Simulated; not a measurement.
# KF (Fm-3m): V_F, q = +1, part 2 of 2

One charge state (+1) of a vacancy in KF (Fm-3m), run in a cell of 54 host atoms with 1 F taken out.

Plane-wave PAW DFT, PBEsol; relaxation and single points of a defect supercell at fixed charge in a uniform background.

So far: The structure; Geometry, PBEsol.

## 3. Single point

Level of this step: plane-wave PAW DFT, PBEsol; single point of a charged defect supercell on the structure relaxed with PBEsol; PAW set soft_1.

The relaxed structure is kept and the sampling changed to a 2×2×2 shifted mesh. This run also reports how far each state near the gap is spread.

The sampling is now a 2×2×2 shifted mesh.

The input, qp1.point/input.yaml:

```yaml
crystal:
  checkpoint: "../qp1.relax.run"
  host: checkpoint
total_charge: 1
basis:
  ecutwfc: 420
  xc_grid: 2
hamiltonian:
  xc: pbesol
  pseudopotentials: { kind: paw, paw: { folder: soft_1 }, xc_functional: pbe }
kpoints:
  mp_grid: { grid: [2, 2, 2], shift: [0.5, 0.5, 0.5] }
scf:
  occupations: { method: fermi_dirac, width: 0.01 }
  max_iter: 100
output:
  forces: true
  eigenvalues: true
  charged_corrections:
    epsilon: 2.02
    static_epsilon: 6.21
    defect_position: [0.5, 0.5, 0.5]
  eigenstates: { localisation: true }
  populations: true
  band_densities: [{ bands: [v1, v1] }, { bands: [c1, c1] }]
  write_density: true
  write_potential: true
  volumetric_format: npy
checkpoint:
  read: "../qp1.relax.run"
  write: "../qp1.point.run"
  compress: false
  write_wavefunctions: false
  write_every: 100000
```

On the command line:

```sh
dft run input.yaml --threads 4 --pin off --max-ram 7536MiB --backend cpu --events-out ev --progress --plain --runs-dir out
```

Numbers of over 12 decimals in the logs are rounded to 6 here.

The program printed:

```text
[...]
crystal.checkpoint: the structure is that of <dir>, a `relax` run, at its step 4: its result, under pbesol at a charge of 1 e; 53 atoms read, 0 with a starting moment; crystal.structure_sha256 for this input is
[...]
Crystal: 53 atoms, lattice volume = 1009.949 Å³
Basis set: ecut = 420 eV, 19795 PW (Γ), exchange–correlation on 160×160×160 points (8 copies of the dense FFT grid, shifted against one another)
Bands: 265, of which v1, the nominal top of the filled ones, is band 212 counted from 1 (211 counted from 0)
Symmetry: 1 space group operations
[...]
k-points: 4 of 8 (time reversal used)
[...]
SCF iter   4: F=-61818.734019 eV  HF=-61818.734019 eV  |F-HF|=4.79e-8  |Δ(HF+E_count)|=   2.78e-7  Δρ=2.97e-6  dr2=6.34e-8  ethr=2.36e-11  ⟨swp⟩=10.8  Hψ=6976  notcnv=0
SCF 1 converged in 4 iterations: F = -61818.734019 eV  dr2 = 6.34e-8
[...]
WARN: The input density's exchange-correlation potential varies sharply where the density is thin. Do not read a vacuum level from v_tot or v_xc, or from such a field of the output density. [...]
SCF converged after 4 iterations
Free energy (F): -61818.734019 eV
[...]
Internal energy: -61818.734019 eV  (E = F + TS)
E sigma→0 (E₀):  -61818.734019 eV
Fermi energy:    4.293948 eV
[...]
--- Forces (eV/Å), atoms counted from 1 ---
  atom   1  K     -0.00170388     0.00190505    -0.00081130
  atom   2  F     -0.00050897     0.00046165     0.00031763
  [... 9 atoms left out ...]
  atom  12  F      0.00163996     0.00176830    -0.00170345
  [... 11 atoms left out ...]
  atom  24  F      0.00194561    -0.00208775     0.00199787
  [... 3 atoms left out ...]
  atom  28  K      0.00130823    -0.00130006    -0.00113888
  atom  29  F     -0.00122011    -0.00139055     0.00191714
  [... 2 atoms left out ...]
  atom  32  K      0.00196980    -0.00010932    -0.00015928
  [... 1 atom left out ...]
  atom  34  K      0.00185785     0.00273926     0.00046971
  [... 4 atoms left out ...]
  atom  39  F     -0.00187600     0.00125632    -0.00131569
  [... 4 atoms left out ...]
  atom  44  K     -0.00155300    -0.00026788    -0.00164508
  [... 1 atom left out ...]
  atom  46  K     -0.00132082     0.00161852    -0.00194089
  [... 3 atoms left out ...]
  atom  50  K     -0.00183614     0.00085504     0.00097532
  [... 3 atoms left out ...]
  max |Σ_I F_I| component: 4.09e-6 eV/Å
--- Charged-cell corrections in eV (Makov–Payne, q = +1.000 e, ε = 2.020 of the electrons, 6.210 with the ions) ---
[...]
E_corr1          = +1.026070  (monopole, q²α_M/2εL)
  F Makov-Payne    = n/a  (the rows are of the electrons' constant alone; dft place-levels tells what screens the charge)
[...]
--- Band table (eV) ---
[...]
[... further k-points left out ...]
--- Löwdin populations: 53 sites ---
  site symbol       q [e]
     0      K      8.1411
     1      F      7.7720
  [... 9 atoms left out ...]
    11      F      7.7720
  [... 11 atoms left out ...]
    23      F      7.7720
  [... 3 atoms left out ...]
    27      K      8.1308
    28      F      7.7720
  [... 2 atoms left out ...]
    31      K      8.1308
  [... 1 atom left out ...]
    33      K      8.1308
  [... 4 atoms left out ...]
    38      F      7.7720
  [... 4 atoms left out ...]
    43      K      8.1308
  [... 1 atom left out ...]
    45      K      8.1308
  [... 3 atoms left out ...]
    49      K      8.1308
  [... 3 atoms left out ...]
  spilling = 0.005154 (of n_electrons = 424.000000)
--- Band densities, each state counted as filled ---
  window                                       electrons  max residual (eV)  cut levels
  bands: [v1, v1]                               2.000000             3.1e-9           1
  bands: [c1, c1]                               2.000000             4.8e-5           0
```

The job ended after 92 s (4 threads of Intel Xeon Platinum 8259CL at 2.50GHz (Skylake/Cascade Lake), shared host; peak memory 4.6 GiB; 5.4 min of CPU time).

Reading the cycles: dr2 is the Hartree energy of the density residual (eV), the measure of convergence; HF is the Harris–Foulkes estimate of the energy, which meets the free energy F at convergence.

Under PBEsol at a 2×2×2 shifted mesh the largest force component on this structure is 0.01 eV/Å.

States next to the filling edge at the first k-point, on the run's own zero (eigenstates.tsv). The participation number counts the atoms that a state is spread over, of 53; bands count from 0.

```
spin  band  energy (eV)  occupation  participation  largest share on  share
both   206        1.455        2.00           12.3                F2   0.14
both   207        1.455        2.00           12.2                F2   0.14
both   208        1.456        2.00           14.3                F2   0.11
both   209        1.459        2.00           12.1                F4   0.11
both   210        1.489        2.00           15.5               F51   0.09
both   211        1.489        2.00           15.4               F47   0.10
both   212        7.086        0.00           14.2               K34   0.11
both   213        8.300        0.00           43.8               K28   0.04
both   214        9.188        0.00           46.7               K28   0.03
both   215        9.463        0.00           22.5               K28   0.09
both   216        9.464        0.00           22.5               K34   0.09
```

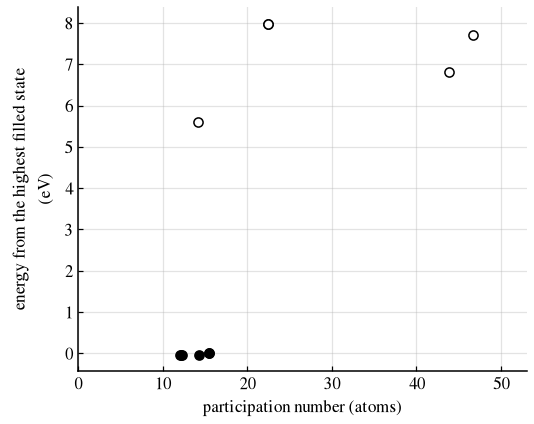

States next to the filling edge at the first k-point: energy against spread. Filled marks are occupied, open marks empty.

Under PBEsol at the first k-point of a 2×2×2 shifted mesh, the highest filled state is spread over 15 of 53 atoms, and the lowest empty one, 5.60 eV above it, is spread over 14 of 53 atoms.

Valence electrons by atom (Löwdin), nearest atoms first, with the excess over far atoms of the same element, which can also hold differences between inequivalent host sites (the log counts sites from 0):

```
atom  distance from the centre (Å)  electrons  excess
 K46                          2.83      8.131  -0.010
 K34                          2.84      8.131  -0.010
 K28                          2.84      8.131  -0.010
 K44                          2.84      8.131  -0.010
 K50                          2.84      8.131  -0.010
 K32                          2.84      8.131  -0.010
 F39                          3.68      7.772   0.000
 F29                          3.68      7.772   0.000
```

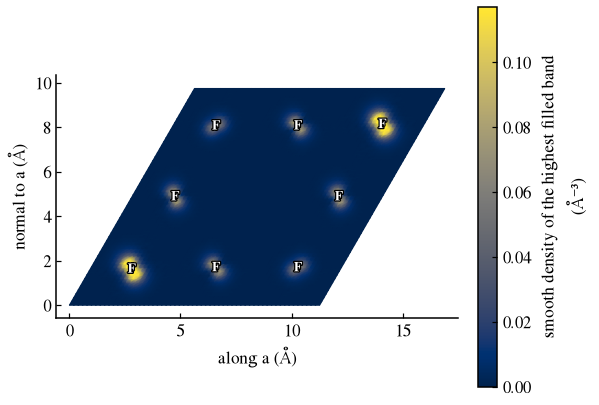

Smooth density of the highest filled band in the ac plane at fractional y = 0.500, through the centre, with atoms of F within 0.45 Å of it.

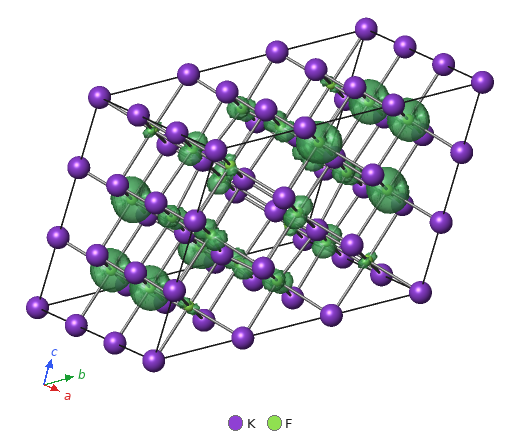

Surface of smooth density of the highest filled band = 0.013 Å⁻³, which holds about 70 % of the integral of its size. Bonds to atoms that aren't drawn are left out.

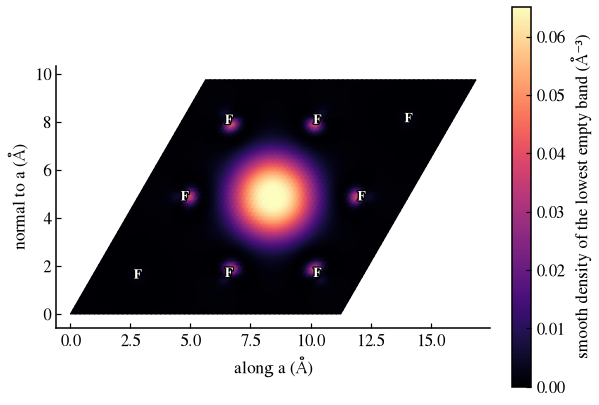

Smooth density of the lowest empty band in the ac plane at fractional y = 0.500, through the centre, with atoms of F within 0.45 Å of it.

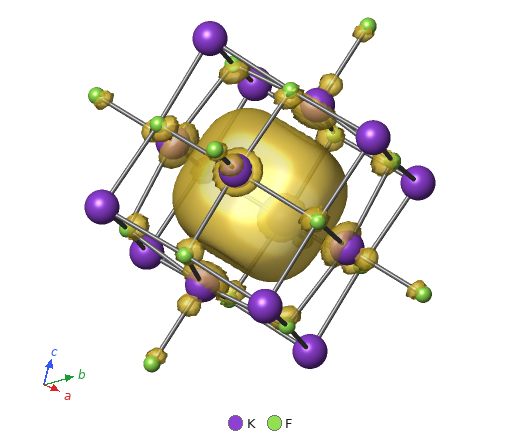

Surface of smooth density of the lowest empty band = 0.0091 Å⁻³, which holds about 70 % of the integral of its size. Atoms within 5.5 Å of the centre are drawn.

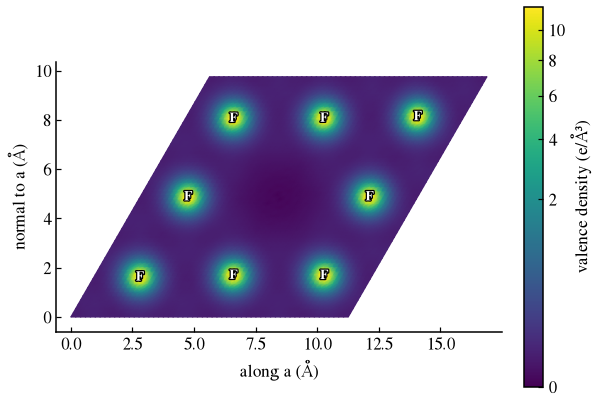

Valence density in the ac plane at fractional y = 0.500, through the centre, with atoms of F within 0.45 Å of it. It is the smooth field of the valence electrons, not physical close to the nuclei. The colour scale is stretched toward low values.

From the caveats of place-levels on the PBEsol run of this state at a 2×2×2 shifted mesh, each cut to its opening words:

- charge +1: its alignment with the host at atomic sites is doubtful: the cell is too small to show whether the defect's potential has decayed: take a larger one

## 4. What came out

```json
{
  "charge": "+1",
  "total moment": "none, the run has no spin polarisation",
  "energy gained in the first finished relaxation of this state as set up": "0.79 eV, from the randomly displaced start",
  "largest displacement from the ideal sites": "0.18 Å",
  "atoms nearest to the centre": "K 2.83, K 2.84, K 2.84, K 2.84, K 2.84, K 2.84 Å",
  "correction by place-levels, image charge and alignment (PBEsol)": "0.27 eV",
  "highest filled state at the first k-point": "spread over 15 of 53 atoms",
  "lowest empty state at the first k-point": "5.60 eV above it, spread over 14 of 53 atoms"
}
```

In words: At charge +1 the cell relaxes by 0.79 eV from its start (a figure that depends in part on that start) in its first finished relaxation; after the last one (PBEsol) atoms stand up to 0.18 Å from the ideal sites; at the first k-point the highest filled state is spread over 15 of 53 atoms and the lowest empty one lies 5.60 eV above it. place-levels (PBEsol) holds charge +1 at 0 μB, and puts (+1/0) at 4.87 eV above the valence top, with a gap of 6.15 eV. The energy fell by 0.786 eV from the randomly displaced start; against the sites as typed, K50 ends farthest off, by 0.18 Å, once the mean shift is taken out. Against a neutral run at the same places, place-levels reads the difference in charge as narrow (1.19 Å where it is widest against the cell, wide from 1.59 Å); the carrier so read can be that of either run. What this leaves open: PBEsol makes the gap too small and tends to spread out bound carriers.

[Logs are printed without paths, hosts, clocks, repeated set-up lines and the standing remarks that a program may print on its own settings, such as how far it seeks lower states.]

[Hosts, paths, dates, database ids (printed as entryN), source tags and the programs' standing remarks are cut or masked in the printed files.]

[A defect's name tells the site on which it was built; relaxed atoms can leave that site.]

[For some hosts the program warned that the k-mesh of the response run may be too coarse for force constants and the static dielectric constant; such warnings are not shown here.]
